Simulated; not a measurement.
# Charge state 0 of V_O in MgO (Fm-3m), part 2 of 2

One charge state (0) of a vacancy in MgO (Fm-3m), run in a cell of 54 host atoms with 1 O taken out.

Plane-wave PAW DFT, r2SCAN; relaxation and single points of a defect supercell.

So far: Set-up; Relaxation, r2SCAN.

### Step 3. Levels and charges at this geometry

Level of this step: plane-wave PAW DFT, r2SCAN; single point of a neutral defect supercell on the structure relaxed with r2SCAN.

Defect states can disperse in a cell of this size, so the energy is taken again at a 2×2×2 shifted mesh, on the relaxed structure. This run also reports how far each state near the gap is spread.

The sampling is now a 2×2×2 shifted mesh.

Contents of q0.point/input.yaml:

```yaml
crystal:
  checkpoint: "../q0.relax.run"
  host: checkpoint
basis:
  ecutwfc: 500
  xc_grid: 2
hamiltonian:
  xc: r2scan
kpoints:
  mp_grid: { grid: [2, 2, 2], shift: [0.5, 0.5, 0.5] }
scf:
  occupations: { method: fermi_dirac, width: 0.01 }
  max_iter: 60
output:
  forces: true
  eigenvalues: true
  charged_corrections:
    epsilon: 3.23
    static_epsilon: 10.09
    defect_position: [0.5, 0.5, 0.5]
  eigenstates: { localisation: true }
  populations: true
  band_densities: [{ bands: [v1, v1] }, { bands: [c1, c1] }]
  write_density: true
  write_potential: true
  volumetric_format: npy
  elf: true
checkpoint:
  read: "../q0.relax.run"
  write: "../q0.point.run"
  compress: false
  write_wavefunctions: false
  write_every: 100000
```

Run with:

```console
$ dft run input.yaml --threads 4 --pin off --max-ram 7536MiB --backend cpu --events-out ev --progress --plain --runs-dir out
```

Numbers of over 12 decimals in the logs are rounded to 6 here.

Output:

```text
[...]
crystal.checkpoint: the structure is that of <dir>, a `relax` run, at its step 4: its result, under r2scan at a charge of 0 e; 53 atoms read, 0 with a starting moment; crystal.structure_sha256 for this input is
[...]
Crystal: 53 atoms, lattice volume = 501.666 Å³
Basis set: ecut = 500 eV, 12675 PW (Γ), exchange–correlation on 144×144×144 points (8 copies of the dense FFT grid, shifted against one another)
Bands: 266, of which v1, the nominal top of the filled ones, is band 213 counted from 1 (212 counted from 0)
Symmetry: 1 space group operations
[...]
k-points: 4 of 8 (time reversal used)
[...]
SCF iter   6: F=-66881.659268 eV  HF=-66881.659268 eV  |F-HF|=8.31e-9  |Δ(HF+E_count)|=   6.28e-7  Δρ=5.10e-6  dr2=9.74e-8  dr2_τ=1.19e-8  ethr=2.35e-11  ⟨swp⟩=10.8  Hψ=7691  notcnv=0
SCF 1 converged in 6 iterations: F = -66881.659268 eV  dr2 = 9.74e-8
[...]
SCF converged after 6 iterations
Free energy (F): -66881.659268 eV
[...]
Internal energy: -66881.659268 eV  (E = F + TS)
E sigma→0 (E₀):  -66881.659268 eV
Fermi energy:    12.312064 eV
[...]
--- Forces (eV/Å), atoms counted from 1 ---
  atom   1  Mg    -0.00057217     0.00360129    -0.00173585
  atom   2  O     -0.00005873    -0.00514650    -0.00017620
  [... 7 atoms left out ...]
  atom  10  O      0.01143585    -0.01974836    -0.00955356
  [... 11 atoms left out ...]
  atom  22  O     -0.01633231     0.00658441    -0.01309289
  [... 3 atoms left out ...]
  atom  26  O     -0.01196342    -0.01511443     0.01149235
  [... 1 atom left out ...]
  atom  28  Mg     0.00160984     0.01036918     0.07216594
  [... 2 atoms left out ...]
  atom  31  O      0.00312316    -0.01049408     0.01128639
  atom  32  Mg     0.01693452     0.08146350     0.00560618
  [... 1 atom left out ...]
  atom  34  Mg    -0.09029379    -0.00252557    -0.00137337
  [... 9 atoms left out ...]
  atom  44  Mg     0.06891166     0.00758233     0.01326472
  [... 1 atom left out ...]
  atom  46  Mg    -0.00817706    -0.08694611    -0.01563921
  [... 3 atoms left out ...]
  atom  50  Mg    -0.00206971    -0.00397688    -0.07596124
  [... 3 atoms left out ...]
  max |Σ_I F_I| component: 2.84e-2 eV/Å
--- Band table (eV) ---
[...]
[... further k-points left out ...]
--- Löwdin populations: 53 sites ---
  site symbol       q [e]
     0     Mg      8.4375
     1      O      7.4212
  [... 7 atoms left out ...]
     9      O      7.4273
  [... 11 atoms left out ...]
    21      O      7.4273
  [... 3 atoms left out ...]
    25      O      7.4274
  [... 1 atom left out ...]
    27     Mg      8.5868
  [... 2 atoms left out ...]
    30      O      7.4273
    31     Mg      8.5869
  [... 1 atom left out ...]
    33     Mg      8.5861
  [... 9 atoms left out ...]
    43     Mg      8.5873
  [... 1 atom left out ...]
    45     Mg      8.5863
  [... 3 atoms left out ...]
    49     Mg      8.5870
  [... 3 atoms left out ...]
  spilling = 0.009875 (of n_electrons = 426.000000)
--- Band densities, each state counted as filled ---
  window                                       electrons  max residual (eV)  cut levels
  bands: [v1, v1]                               2.000000             3.5e-9           0
  bands: [c1, c1]                               2.000000             1.1e-4           0
```

Run time: 1.7 min. Hardware: 4 threads of Arm Neoverse N1, shared host; peak memory 3.4 GiB; 6.8 min of CPU time.

In the SCF lines HF is the Harris–Foulkes energy and dr2 the Hartree energy of the density residual, in eV; the loop may stop once dr2 is under the threshold and the program's other checks hold. Hψ counts applications of the Hamiltonian.

Under r2SCAN at a 2×2×2 shifted mesh the largest force component on this structure is 0.09 eV/Å.

States next to the filling edge at the first k-point, on the run's own zero (eigenstates.tsv). The participation number counts the atoms that a state is spread over, of 53; bands count from 0.

```csv
spin,band,energy (eV),occupation,participation,largest share on,share
both,207,7.120,2.00,27.3,O53,0.06
both,208,7.234,2.00,27.1,O53,0.06
both,209,7.234,2.00,27.1,O53,0.06
both,210,7.518,2.00,27.6,O47,0.05
both,211,7.518,2.00,27.7,O4,0.04
both,212,10.324,2.00,11.9,Mg44,0.11
both,213,14.048,0.00,51.4,Mg32,0.02
both,214,15.143,0.00,26.6,Mg32,0.07
both,215,15.377,0.00,15.4,Mg44,0.13
both,216,15.381,0.00,15.4,Mg50,0.11
both,217,16.194,0.00,50.0,O2,0.03
```

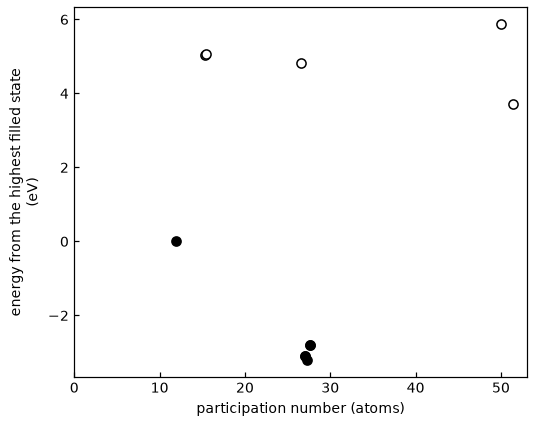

States next to the filling edge at the first k-point: energy against spread. Filled marks are occupied, open marks empty.

Under r2SCAN at the first k-point of a 2×2×2 shifted mesh, the highest filled state is spread over 12 of 53 atoms, and the lowest empty one, 3.72 eV above it, is spread over 51 of 53 atoms.

Valence electrons by atom (Löwdin), nearest atoms first, with the excess over far atoms of the same element, which can also hold differences between inequivalent host sites (the log counts sites from 0):

```csv
atom,distance from the centre (Å),electrons,excess
Mg44,2.11,8.587,0.149
Mg32,2.12,8.587,0.148
Mg28,2.12,8.587,0.148
Mg50,2.12,8.587,0.149
Mg46,2.12,8.586,0.148
Mg34,2.12,8.586,0.148
O26,2.98,7.427,0.004
O10,2.98,7.427,0.004
```

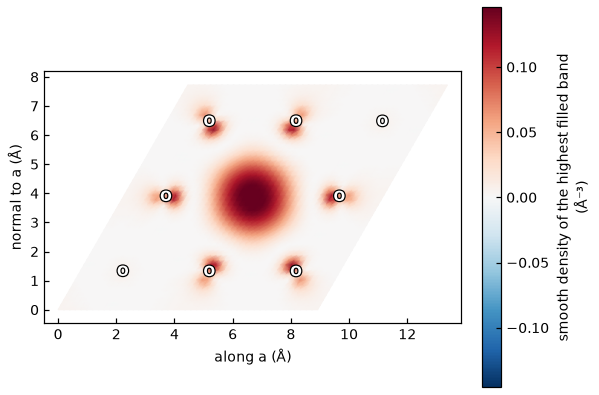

Smooth density of the highest filled band in the ac plane at fractional y = 0.500, through the centre, with atoms of O within 0.45 Å of it.

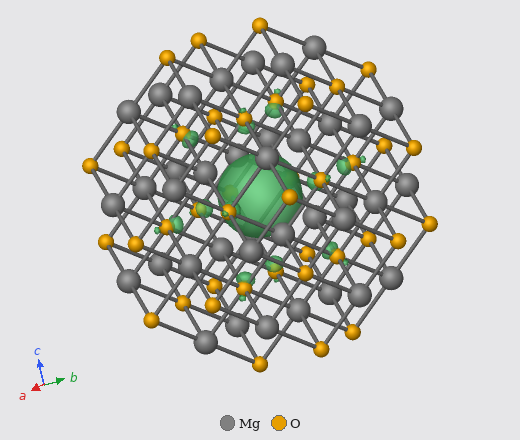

Surface of smooth density of the highest filled band = 0.061 Å⁻³, which holds about 50 % of the integral of its size. Atoms within 5.5 Å of the centre are drawn.

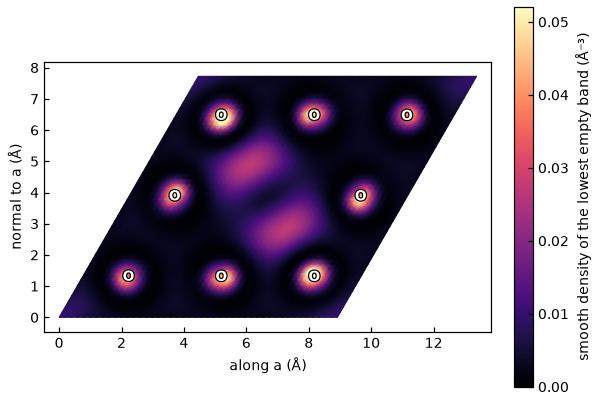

Smooth density of the lowest empty band in the ac plane at fractional y = 0.500, through the centre, with atoms of O within 0.45 Å of it.

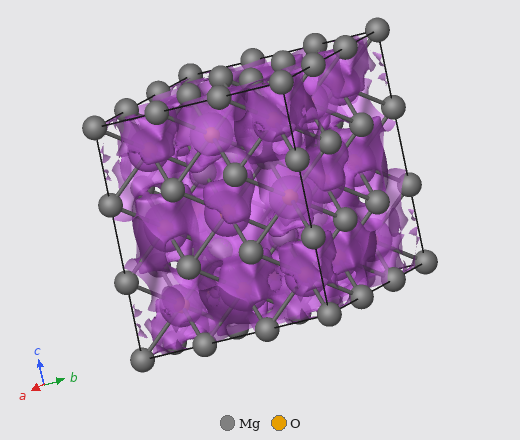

Surface of smooth density of the lowest empty band = 0.0032 Å⁻³, which holds about 70 % of the integral of its size. Bonds to atoms that aren't drawn are left out.

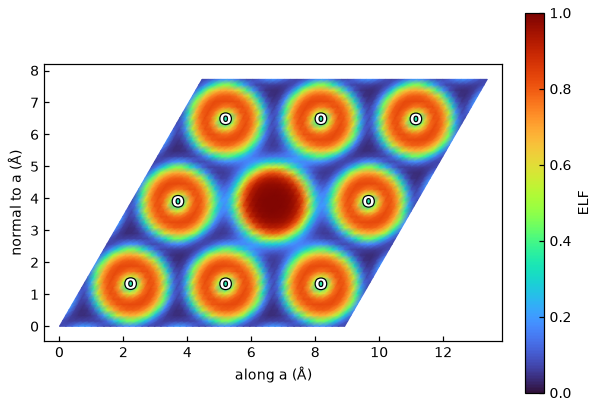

ELF in the ac plane at fractional y = 0.500, through the centre, with atoms of O within 0.45 Å of it. It is the smooth field of the valence electrons, not physical close to the nuclei.

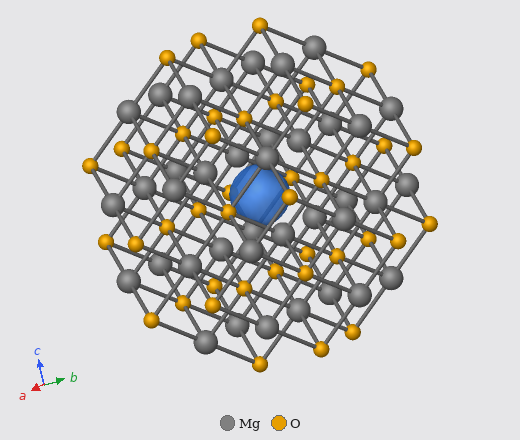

Surface of ELF = 0.85. Atoms within 5.5 Å of the centre are drawn.

From the caveats of place-levels on the r2SCAN run of this state at a 2×2×2 shifted mesh, each cut to its opening words:

- charge 0: its alignment with the host at atomic sites is doubtful: the cell is too small to show whether the defect's potential has decayed: take a larger one

### Step 4. Outcome

```yaml
charge: 0
total_moment: none, the run has no spin polarisation
energy_gained_in_the_first_finished_relaxation_of_this_state_as_set_up: 0.74 eV, from the randomly displaced start
largest_displacement_from_the_ideal_sites: 0.02 Å
atoms_nearest_to_the_centre: Mg 2.11, Mg 2.12, Mg 2.12, Mg 2.12, Mg 2.12, Mg 2.12 Å
highest_filled_state_at_the_first_k_point: spread over 12 of 53 atoms
lowest_empty_state_at_the_first_k_point: 3.72 eV above it, spread over 51 of 53 atoms
```

At charge 0 the cell relaxes by 0.74 eV from its start (a figure that depends in part on that start) in its first finished relaxation; after the last one (r2SCAN) atoms stand up to 0.02 Å from the ideal sites; at the first k-point the highest filled state is spread over 12 of 53 atoms and the lowest empty one lies 3.72 eV above it. place-levels (r2SCAN) holds charge 0 at 0 μB, and puts (+1/0) at 3.05 eV and (0/−1) at 5.72 eV (with band filling) above the valence top, with a gap of 5.68 eV. The energy fell by 0.740 eV from the randomly displaced start; against the sites as typed, Mg34 ends farthest off, by 0.02 Å, once the mean shift is taken out. Keep in mind: the images are only 8.9 Å apart; r2SCAN makes the gap too small and tends to spread out bound carriers.

[Logs are printed without paths, hosts, clocks, repeated set-up lines and the standing remarks that a program may print on its own settings, such as how far it seeks lower states.]

[Hosts, paths, dates, database ids (printed as entryN), source tags and the programs' standing remarks are cut or masked in the printed files.]

[A defect's name tells the site on which it was built; relaxed atoms can leave that site.]

[For some hosts the program warned that the k-mesh of the response run may be too coarse for force constants and the static dielectric constant; such warnings are not shown here.]
